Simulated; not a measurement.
# A sum rule for SrCl₂

SrCl₂ in the cubic space group Fm3̄m; a = 6.977 Å. The response was computed with PBE, from independent transitions between the bands, on a mesh of 4 × 4 × 4 k-points, with Gaussian lines of 0.25 eV full width.

By the Kramers–Kronig relation, ε₂ at all energies fixes ε₁ at zero, which with the ions held still is ε∞.

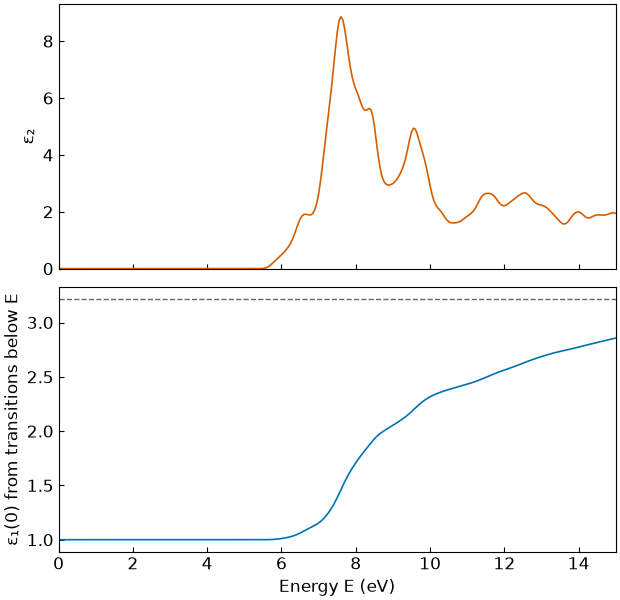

The lower curve adds up the transitions by ε₁(0) = 1 + (2/π) ∫ ε₂(E)/E dE, from zero to the energy on the axis. The dashed line marks where the run's own curve of ε₁ starts, 3.21. Half of what exceeds 1 is reached at 9.2 eV; transitions above 12 eV add 0.65. The integral ends at 2.86; the missing 0.36 belongs to transitions beyond the plot. Weighted with E instead of 1/E, the same integral counts electrons: up to 15 eV it comes to 10.4 electrons for each SrCl₂.

Local fields, left out here, as a rule lower ε∞. The attraction between electron and hole is left out; with a gap this wide it binds excitons that shape the first part of a measured spectrum. Since PBE tends to underestimate gaps, a measured ε∞ is probably lower.

Cost of the run (SCF and optical response, PBE, SrCl2, 3 atoms, k-mesh 6×6×6, cutoff 420 eV, dense mesh 4×4×4): 2.6 s of wall time on 4 threads of Arm Neoverse V2, shared host.
